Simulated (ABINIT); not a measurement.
# The band structure of MgF₂

Sellaite (MgF₂) (space group P4₂/mnm, No. 136), a = 4.625 Å and c = 3.052 Å. The plot shows bands computed with PBE in ABINIT (a plane-wave cutoff of 1034 eV). Dots are the computed points. Zero is the top of the valence band.

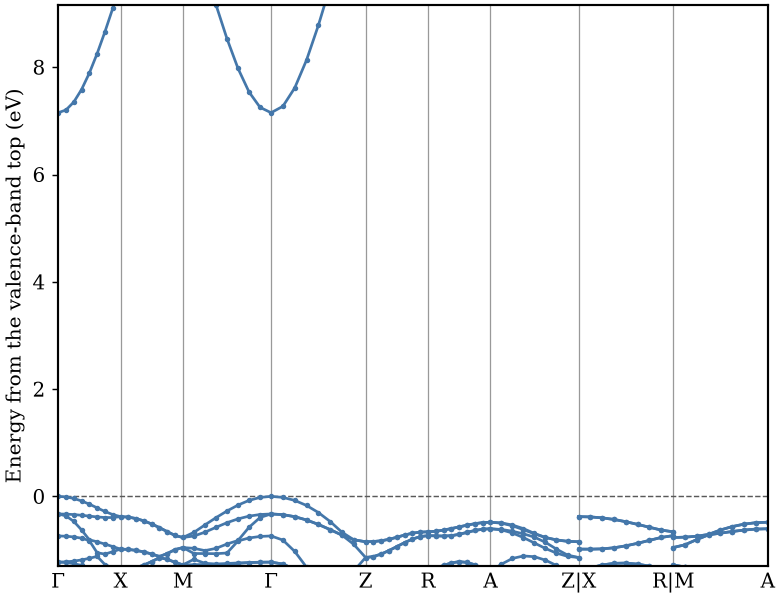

**Where on the path is the highest filled state?** At Γ.

**Where is the bottom of the conduction band?** At Γ.

**Is the gap on this path direct, and how large is it?** Direct, 7.15 eV.

Gaps from PBE tend to fall short of measured ones, often by a third or more.

Wall times in the study that this comes from, which may hold more runs than are used here (ABINIT, PBE, MgF2, 6 atoms, cutoff 38 Ha), all on 4 MPI ranks of AMD EPYC 9R45 (Zen 5), shared host:

| run | k-mesh | wall time |
| --- | --- | --- |
| SCF | 4×4×6 | 31 s |
| bands | – | 43 s |

Each time is that of one step. Some steps read the files of earlier runs, which need not all be listed here.
